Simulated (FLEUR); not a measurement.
# Collinear magnetic orders of GdSe with FLEUR, part 3 of 3

Does GdSe prefer parallel or opposed moments?

FLEUR MaX-R8.1; PBE with U = 6.7 eV, J = 0.7 eV on Gd f; all-electron FLAPW, Dirac cores, scalar-relativistic bands.

So far, largest spin moment in the muffin-tin sphere (μB): step 2 (start 1: ferro +) 7.08; step 3 (run 2 (antiferro q=(0,0,1/2) +-)) 7.22; step 4 (order 3, typed as antiferro q=(0,1/2,1/2) +-) 7.14.

## (5) Another try

A slip in the input shows what the program catches and what it lets pass.

Contents of inp.xml:

```
<?xml version="1.0" encoding="UTF-8" standalone="no"?>
<fleurInput fleurInputVersion="0.39">
   <comment>
      GdSe
   </comment>
   <calculationSetup>
      <cutoffs Kmax="3.6" Gmax="10.8" GmaxXC="10.8" numbands="0"/>
      <scfLoop itmax="100" minDistance="0.0001" maxIterBroyd="15" imix="Anderson" alpha="0.05" precondParam="0.0" spinf="2.0" sdNocoIR="T"/>
      <coreElectrons ctail="T" frcor="F" kcrel="0" coretail_lmax="0"/>
      <xcFunctional name="pbe" relativisticCorrections="F"/>
      <magnetism jspins="2"/>
      <soc l_soc="F" theta="0.0" phi="0.0" spav="F"/>
      <expertModes spex="0" secvar="F"/>
      <geometryOptimization l_f="F" forcealpha="1.0" forcemix="BFGS" epsdisp="0.00001" epsforce="0.00001"/>
      <ldaU l_linMix="F" mixParam="0.05" spinf="1.0"/>
   </calculationSetup>
   <cell>
      <bzIntegration valenceElectrons="34.0" mode="hist" fermiSmearingEnergy="0.00183747">
         <kPointListSelection listName="default-1"/>
         <xi:include xmlns:xi="http://www.w3.org/2001/XInclude" href="kpts.xml"> </xi:include>
      </bzIntegration>
      <xi:include xmlns:xi="http://www.w3.org/2001/XInclude" href="sym.xml"> </xi:include>
      <bulkLattice scale="1.0">
         <bravaisMatrix>
            <row-1>    0.0000000000000000     5.4528047325332993     5.4528047325332993</row-1>
            <row-2>    5.4528047325332993     0.0000000000000000     5.4528047325332993</row-2>
            <row-3>    5.4528047325332993     5.4528047325332993     0.0000000000000000</row-3>
         </bravaisMatrix>
      </bulkLattice>
   </cell>
   <atomSpecies>
      <species name="Gadolinium7.000" element="Gd" atomicNumber="64">
         <mtSphere radius="3.40" gridPoints="879" logIncrement="0.015"/>
         <atomicCutoffs lmax="10" lnonsphr="8"/>
         <electronConfig flipSpins="F">
            <coreConfig>(1s1/2) (2s1/2) (2p1/2) (2p3/2) (3s1/2) (3p1/2) (3p3/2) (4s1/2) (3d3/2) (3d5/2) (4p1/2) (4p3/2) (4d3/2) (4d5/2)</coreConfig>
            <valenceConfig>(5s1/2) (5p1/2) (5p3/2) (6s1/2) (4f5/2) (4f7/2) (5d3/2) (5d5/2)</valenceConfig>
            <stateOccupation state="(4f5/2)" spinUp="2.5" spinDown="0.5"/>
            <stateOccupation state="(4f7/2)" spinUp="4.0" spinDown="0.0"/>
            <stateOccupation state="(5d3/2)" spinUp="0.4" spinDown="0.0"/>
            <stateOccupation state="(5d5/2)" spinUp="0.6" spinDown="0.0"/>
         </electronConfig>
         <energyParameters s="6" p="6" d="5" f="4"/>
         <ldaU l="3" U="6.7" J="0.7" l_amf="F"/>
         <lo type="SCLO" l="0" n="5" eDeriv="0"/>
         <lo type="SCLO" l="1" n="5" eDeriv="0"/>
      </species>
      <species name="Selenium (Se)" element="Se" atomicNumber="34">
         <mtSphere radius="3.40" gridPoints="879" logIncrement="0.014"/>
         <atomicCutoffs lmax="10" lnonsphr="8"/>
         <electronConfig flipSpins="F">
            <coreConfig>(1s1/2) (2s1/2) (2p1/2) (2p3/2) (3s1/2) (3p1/2) (3p3/2)</coreConfig>
            <valenceConfig>(4s1/2) (3d3/2) (3d5/2) (4p1/2) (4p3/2)</valenceConfig>
            <stateOccupation state="(4p1/2)" spinUp="0.666667" spinDown="0.666667"/>
            <stateOccupation state="(4p3/2)" spinUp="1.333333" spinDown="1.333333"/>
         </electronConfig>
         <energyParameters s="4" p="4" d="3" f="4"/>
      </species>
   </atomSpecies>
   <atomGroups>
      <atomGroup species="Gadolinium7.000">
         <relPos label="                   1">.0000000000 .0000000000 .0000000000</relPos>
         <force calculate="T" relaxXYZ="TTT"/>
      </atomGroup>
      <atomGroup species="Selenium (Se)">
         <relPos label="                   2">1.000/2.000 1.000/2.000 1.000/2.000</relPos>
         <force calculate="T" relaxXYZ="TTT"/>
      </atomGroup>
   </atomGroups>
   <output dos="F" band="F" slice="F">
      <bandDOS minEnergy="-.5*Htr" maxEnergy="0.5*Htr" sigma="0.015" storeEVData="T"/>
      <plotting iplot="0" polar="F">
         <plot TwoD="T" vec1="  1.0  0.0  0.0" vec2="  0.0  1.0  0.0" vec3="  0.0  0.0  1.0" zero="  0.0  0.0  0.0" file="plot"/>
      </plotting>
      <moessbauerParams electricFieldGradient="F" isomerShift="F" coreHyperfine="F" valenceHyperfine="F"/>
   </output>
</fleurInput>
```

Contents of crystal.txt:

```
GdSe
&input film=F cartesian=F /
0.00000000000  2.88550000000  2.88550000000
2.88550000000  0.00000000000  2.88550000000
2.88550000000  2.88550000000  0.00000000000
1.8897261246
1.0 1.0 1.0

2
64 0.00000000000  0.00000000000  0.00000000000 : 7.000
34 0.50000000000  0.50000000000  0.50000000000

&kpt div1=6 div2=6 div3=6 gamma=T /
```

Command:

```sh
OMP_NUM_THREADS=1 inpgen -f crystal.txt > inpgen.log  # inp.xml is then edited as shown
OMP_NUM_THREADS=1 mpirun -n 4 fleur_MPI > fleur.log
```

The program printed:

```text
Welcome to FLEUR        (www.flapw.de)
      MaX-Release 8.1          (www.max-centre.eu)
**************FLEUR-Error*****************
Error message: Overlapping MT-radii of two neighbours detected.
Error occurred in subroutine: chkmt
Error from PE:0/4
*****************************************

Memory (rank 0): 0.033 GB (peak 0.024 GB)
```

The job ended after 2.8 s (4 MPI ranks of Intel Xeon Platinum 8488C (Sapphire Rapids), shared host; peak memory 0.12 GiB).

The program refused the input before any cycle.

The program's message: “Overlapping MT-radii of two neighbours detected.”

The fault in the input: spheres that overlap.

Muffin-tin spheres may not overlap; the radii must fit the shortest distances.

## (6) The states side by side

Free energies are divided by the number of seeded atoms, so that cells of unlike size compare. Wavevectors q in the names are fractions of the primitive cell's reciprocal vectors.

Orders:

| start | final state | typed order kept | energy over the lowest (meV a seeded atom) | largest sphere moment (μB) | net moment (μB a primitive cell) | mesh matched | CPU time (s) |
| --- | --- | --- | --- | --- | --- | --- | --- |
| ferro + | ferromagnetic | yes | 49.63 | 7.08 | 7.127 | yes | 48.87 |
| antiferro q=(0,0,1/2) +- | antiferromagnetic | yes | 0 | 7.223 | 0 | yes | 223.8 |
| antiferro q=(0,1/2,1/2) +- | antiferromagnetic | yes | 30.48 | 7.144 | 0 | yes | 252 |

## (7) Spin–orbit coupling, moments along [001]

Spin–orbit coupling ties the spins to the lattice and lets orbital moments form.

A new self-consistent run of the start antiferro q=(0,0,1/2) +-, with the moments along z. Here n_mmp_mat seeds f states of whole m by Hund's three rules. The k list default-1 (kpts.xml, not shown) is a Γ-centred 6×6×3 mesh.

Contents of inp.xml:

```
<?xml version="1.0" encoding="UTF-8" standalone="no"?>
<fleurInput fleurInputVersion="0.39">
   <comment>
      GdSe
   </comment>
   <calculationSetup>
      <cutoffs Kmax="3.6" Gmax="10.8" GmaxXC="10.8" numbands="148"/>
      <scfLoop itmax="130" minDistance="0.0001" maxIterBroyd="15" imix="Anderson" alpha="0.05" precondParam="0.0" spinf="2.0" sdNocoIR="T"/>
      <coreElectrons ctail="T" frcor="F" kcrel="0" coretail_lmax="0"/>
      <xcFunctional name="pbe" relativisticCorrections="F"/>
      <magnetism jspins="2"/>
      <soc l_soc="T" theta="0.0" phi="0.0" spav="F"/>
      <expertModes spex="0" secvar="F"/>
      <geometryOptimization l_f="F" forcealpha="1.0" forcemix="BFGS" epsdisp="0.00001" epsforce="0.00001"/>
      <ldaU l_linMix="F" mixParam="0.05" spinf="1.0"/>
   </calculationSetup>
   <cell>
      <bzIntegration valenceElectrons="68.0" mode="hist" fermiSmearingEnergy="0.00183747">
         <kPointListSelection listName="default-1"/>
         <xi:include xmlns:xi="http://www.w3.org/2001/XInclude" href="kpts.xml"> </xi:include>
      </bzIntegration>
      <xi:include xmlns:xi="http://www.w3.org/2001/XInclude" href="sym.xml"> </xi:include>
      <bulkLattice scale="1.0">
         <bravaisMatrix>
            <row-1>    0.0000000000000000     5.4528047325332993     5.4528047325332993</row-1>
            <row-2>    5.4528047325332993     0.0000000000000000     5.4528047325332993</row-2>
            <row-3>   10.9056094650665987    10.9056094650665987     0.0000000000000000</row-3>
         </bravaisMatrix>
      </bulkLattice>
   </cell>
   <atomSpecies>
      <species name="Gadolinium7.000" element="Gd" atomicNumber="64">
         <mtSphere radius="2.66" gridPoints="879" logIncrement="0.015"/>
         <atomicCutoffs lmax="10" lnonsphr="8"/>
         <electronConfig flipSpins="F">
            <coreConfig>(1s1/2) (2s1/2) (2p1/2) (2p3/2) (3s1/2) (3p1/2) (3p3/2) (4s1/2) (3d3/2) (3d5/2) (4p1/2) (4p3/2) (4d3/2) (4d5/2)</coreConfig>
            <valenceConfig>(5s1/2) (5p1/2) (5p3/2) (6s1/2) (4f5/2) (4f7/2) (5d3/2) (5d5/2)</valenceConfig>
            <stateOccupation state="(4f5/2)" spinUp="2.5" spinDown="0.5"/>
            <stateOccupation state="(4f7/2)" spinUp="4.0" spinDown="0.0"/>
            <stateOccupation state="(5d3/2)" spinUp="0.4" spinDown="0.0"/>
            <stateOccupation state="(5d5/2)" spinUp="0.6" spinDown="0.0"/>
         </electronConfig>
         <energyParameters s="6" p="6" d="5" f="4"/>
         <ldaU l="3" U="6.7" J="0.7" l_amf="F"/>
         <lo type="SCLO" l="0" n="5" eDeriv="0"/>
         <lo type="SCLO" l="1" n="5" eDeriv="0"/>
      </species>
      <species name="Gadolinium-7.000" element="Gd" atomicNumber="64">
         <mtSphere radius="2.66" gridPoints="879" logIncrement="0.015"/>
         <atomicCutoffs lmax="10" lnonsphr="8"/>
         <electronConfig flipSpins="F">
            <coreConfig>(1s1/2) (2s1/2) (2p1/2) (2p3/2) (3s1/2) (3p1/2) (3p3/2) (4s1/2) (3d3/2) (3d5/2) (4p1/2) (4p3/2) (4d3/2) (4d5/2)</coreConfig>
            <valenceConfig>(5s1/2) (5p1/2) (5p3/2) (6s1/2) (4f5/2) (4f7/2) (5d3/2) (5d5/2)</valenceConfig>
            <stateOccupation state="(4f5/2)" spinUp="0.5" spinDown="2.5"/>
            <stateOccupation state="(4f7/2)" spinUp="0.0" spinDown="4.0"/>
            <stateOccupation state="(5d3/2)" spinUp="0.0" spinDown="0.4"/>
            <stateOccupation state="(5d5/2)" spinUp="0.0" spinDown="0.6"/>
         </electronConfig>
         <energyParameters s="6" p="6" d="5" f="4"/>
         <ldaU l="3" U="6.7" J="0.7" l_amf="F"/>
         <lo type="SCLO" l="0" n="5" eDeriv="0"/>
         <lo type="SCLO" l="1" n="5" eDeriv="0"/>
      </species>
      <species name="Selenium (Se)" element="Se" atomicNumber="34">
         <mtSphere radius="2.66" gridPoints="879" logIncrement="0.014"/>
         <atomicCutoffs lmax="10" lnonsphr="8"/>
         <electronConfig flipSpins="F">
            <coreConfig>(1s1/2) (2s1/2) (2p1/2) (2p3/2) (3s1/2) (3p1/2) (3p3/2)</coreConfig>
            <valenceConfig>(4s1/2) (3d3/2) (3d5/2) (4p1/2) (4p3/2)</valenceConfig>
            <stateOccupation state="(4p1/2)" spinUp="0.666667" spinDown="0.666667"/>
            <stateOccupation state="(4p3/2)" spinUp="1.333333" spinDown="1.333333"/>
         </electronConfig>
         <energyParameters s="4" p="4" d="3" f="4"/>
      </species>
   </atomSpecies>
   <atomGroups>
      <atomGroup species="Gadolinium7.000">
         <relPos label="                   1">.0000000000 .0000000000 .0000000000</relPos>
         <force calculate="T" relaxXYZ="TTT"/>
      </atomGroup>
      <atomGroup species="Gadolinium-7.000">
         <relPos label="                   2">.0000000000 .0000000000 1.000/2.000</relPos>
         <force calculate="T" relaxXYZ="TTT"/>
      </atomGroup>
      <atomGroup species="Selenium (Se)">
         <relPos label="                   3">1.000/2.000 1.000/2.000 1.000/4.000</relPos>
         <relPos label="                   4">1.000/2.000 1.000/2.000 -1.000/4.000</relPos>
         <force calculate="T" relaxXYZ="TTT"/>
      </atomGroup>
   </atomGroups>
   <output dos="F" band="F" slice="F">
      <bandDOS minEnergy="-.5*Htr" maxEnergy="0.5*Htr" sigma="0.015" storeEVData="T"/>
      <plotting iplot="0" polar="F">
         <plot TwoD="T" vec1="  1.0  0.0  0.0" vec2="  0.0  1.0  0.0" vec3="  0.0  0.0  1.0" zero="  0.0  0.0  0.0" file="plot"/>
      </plotting>
      <moessbauerParams electricFieldGradient="F" isomerShift="F" coreHyperfine="F" valenceHyperfine="F"/>
   </output>
</fleurInput>
```

Contents of crystal.txt:

```
GdSe
&input film=F cartesian=F /
0.00000000000  2.88550000000  2.88550000000
2.88550000000  0.00000000000  2.88550000000
5.77100000000  5.77100000000  0.00000000000
1.8897261246
1.0 1.0 1.0

4
64 0.00000000000  0.00000000000  0.00000000000 : 7.000
64 0.00000000000  0.00000000000  0.50000000000 : -7.000
34 0.50000000000  0.50000000000  0.25000000000
34 0.50000000000  0.50000000000  0.75000000000

&soc 0.0000000 0.0000000 /
&kpt div1=6 div2=6 div3=3 gamma=T /
```

The program printed:

```text
[banner, memory and clock lines left out]
Welcome to FLEUR        (www.flapw.de)
      MaX-Release 8.1          (www.max-centre.eu)

 ========== k-point set info ==========
 Selected k-point list: default-1
 k-point list type: mesh
 6 x 6 x 3
 Number of k points: 56

 [... set-up left out ...]
 Iteration:     1   Distance:      22.25113743 me/bohr^3
 Iteration:     2   Distance:      21.20221175 me/bohr^3
 Iteration:     3   Distance:       3.00493175 me/bohr^3
 Iteration:     4   Distance:       0.96104028 me/bohr^3
 Iteration:     5   Distance:       0.91856265 me/bohr^3
 Iteration:     6   Distance:       0.24271453 me/bohr^3
 Iteration:     7   Distance:       0.11331980 me/bohr^3
 Iteration:     8   Distance:       0.08762156 me/bohr^3
 Iteration:     9   Distance:       0.02355987 me/bohr^3
 Iteration:    10   Distance:       0.01731701 me/bohr^3
 Iteration:    11   Distance:       0.00560696 me/bohr^3
 Iteration:    12   Distance:       0.00194281 me/bohr^3
 Iteration:    13   Distance:       0.00144196 me/bohr^3
 Iteration:    14   Distance:       0.00107922 me/bohr^3
 Iteration:    15   Distance:       0.00018021 me/bohr^3
 Iteration:    16   Distance:       0.00017341 me/bohr^3
 Iteration:    17   Distance:       0.00005549 me/bohr^3

 ********************************************************************
 Run finished successfully
 Stop message:
   all done
 ********************************************************************

--- out.xml (last complete iteration) ---
<iteration numberForCurrentRun="   17" overallNumber="   17">
         [... left out ...]
         <bandgap value="0.0141774133" units="eV"/>
         <sumValenceSingleParticleEnergies value="-35.3466084706" units="Htr"/>
         <FermiEnergy value="0.4060054232" units="Htr"/>
         [... left out ...]
         <magneticMomentsInMTSpheres units="muBohr">
            <globalMagMoment atomType="1" vec="0.00000   0.00000   7.21225"/>
            <globalMagMoment atomType="2" vec="0.00000   0.00000  -7.21225"/>
            <globalMagMoment atomType="3" vec="0.00000   0.00000   0.00000"/>
         </magneticMomentsInMTSpheres>
         <orbitalMomentsInMTSpheres units="muBohr">
            <globalMagMoment atomType="1" vec="-0.00239  -0.00239  -0.01881"/>
            <globalMagMoment atomType="2" vec="0.00239   0.00239   0.01881"/>
            <globalMagMoment atomType="3" vec="0.00000   0.00000   0.00000"/>
         </orbitalMomentsInMTSpheres>
         [... left out ...]
         <totalEnergy value="   -27421.7929993530" units="Htr">
            <sumOfEigenvalues value="   -16687.9470725191">
               <coreElectrons value="-16652.6004640485"/>
               <valenceElectrons value="-35.3466084706"/>
            </sumOfEigenvalues>
         [... left out ...]
            <freeEnergy value="-27421.7932408275"/>
            <extrapolationTo0K value="-27421.7931200903"/>
         </totalEnergy>
         [... left out ...]
         <ldaUDensityMatrixConvergence>
            <distance spin="1" distance="0.000001"/>
            <distance spin="2" distance="0.000001"/>
         </ldaUDensityMatrixConvergence>
         <densityConvergence units="me/bohr^3">
            <chargeDensity spin="1" distance="0.0000387950"/>
            <chargeDensity spin="2" distance="0.0000334971"/>
            <overallChargeDensity distance="0.0000466397"/>
            <spinDensity distance="0.0000554884"/>
         </densityConvergence>
      </iteration>
```

It took 4.4 min on 4 MPI ranks; peak memory 0.95 GiB; 18 min of CPU time.

Spin moment in the muffin-tin sphere by atom:

| atom | spin moment in the muffin-tin sphere (μB) |
| --- | --- |
| Gd1 | 7.21 |
| Gd2 | -7.21 |
| Se3 | 0.00 |
| Se4 | 0.00 |

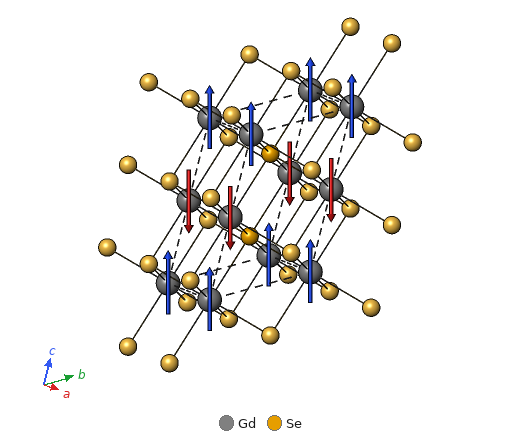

Spin moment in the muffin-tin sphere as arrows, the longest 7.21 μB. Up and down stand for the sign. Arrows give size and sign along the axis of quantisation, drawn up and down the page. The two directions have two colours. Some periodic images of atoms are drawn too.

This step gave:

```yaml
free_energy: -746185.0074 eV
program_s_band_gap_on_this_mesh_in_a_metal_only_a_level_spacing: 0.01418 eV
magnetization: 0 μB
final_state: antiferromagnetic
orbital_moment_along_the_spin: -0.01881 μB
```

Orbital moment in the sphere, along the spin axis by atom:

| atom | orbital moment in the sphere, along the spin axis (μB) |
| --- | --- |
| Gd1 | -0.0188 |
| Gd2 | 0.0188 |
| Se3 | 0.0000 |
| Se4 | 0.0000 |

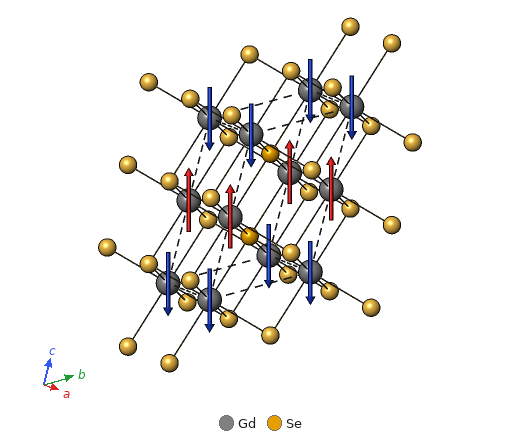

Orbital moment in the sphere, along the spin axis as arrows, the longest 0.0188 μB. Up and down stand for the sign. Arrows give size and sign along the axis of quantisation, drawn up and down the page. The two directions have two colours. Some periodic images of atoms are drawn too.

## (8) Results

* lowest state found: antiferromagnetic (typed antiferro q=(0,0,1/2) +-)
* largest site spin moment: 7.22 μB
* next finished state: antiferromagnetic, 30.5 meV a seeded atom higher
* orbital moment on the atom of largest spin, along its spin (spin–orbit run): -0.0188 μB
* spin plus orbital moment: Gd 7.19 μB

What this shows: The lowest state found is antiferromagnetic, reached from the start antiferro q=(0,0,1/2) +-, with moments up to 7.22 μB. The next finished state costs 30 meV a seeded atom. The shell is near half filling, where Hund's rules give no orbital moment. Only 3 starts were tried; other patterns of signs, canted and longer-period orders were not. The f shell is half filled, so the spin-only picture is fair.

[Logs and program files are shortened in this print: banners, set-up blocks, solver, clock and traceback lines can be left out without a mark of their own.]

[Logs are printed without paths, hosts, clocks, repeated set-up lines and the standing remarks that a program may print on its own settings, such as how far it seeks lower states.]

[Hosts, paths, dates, database ids (printed as entryN), source tags and the programs' standing remarks are cut or masked in the printed files.]

[Where a cell is said to come from a database of computed structures, the database is the Materials Project.]
